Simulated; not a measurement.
# Heat capacity of ZnAu from its phonons

ZnAu in the cubic space group Pm3̄m, a = 3.148 Å. The phonons behind the curve were computed with r²SCAN by density-functional perturbation theory on 4 × 4 × 4 wavevectors (a plane-wave cutoff of 500 eV and 16 × 16 × 16 k-points), at the computed lattice constants.

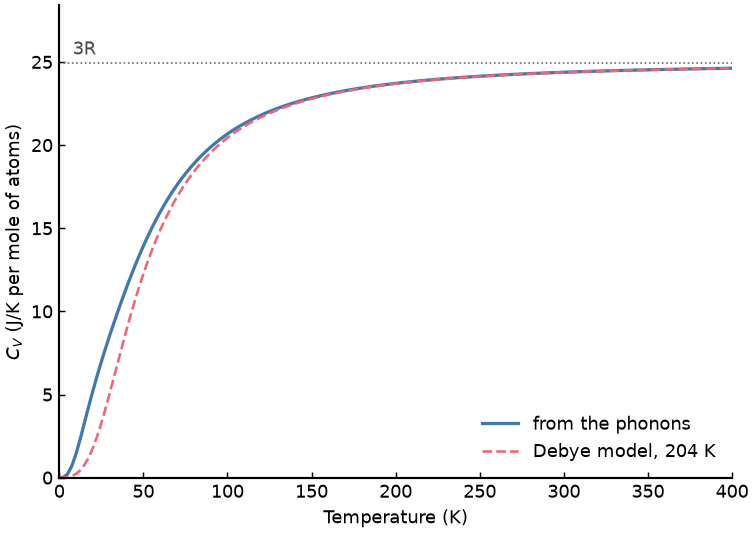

At 300 K the heat capacity is 24.4 J/K per mole of atoms, 98 % of the classical 3R = 24.9. Half of 3R is reached at 44 K and 90 % at 137 K. The highest phonon frequency is 170 cm⁻¹, which corresponds to 245 K: far below that temperature the stiffest modes are hardly excited. The dashed line is a Debye model with 204 K, taken from the second moment of the spectrum. It departs most near 25 K, where it is 3.7 J/K lower than the sum over the computed modes. The calculation is harmonic and at constant volume, so a measured heat capacity at constant pressure lies somewhat higher at high temperature.

Run time: 47 min on 4 threads of Arm Neoverse V1, shared host (DFPT phonons, r2SCAN, ZnAu, 2 atoms, k-mesh 16×16×16, cutoff 500 eV, q-mesh 4×4×4).
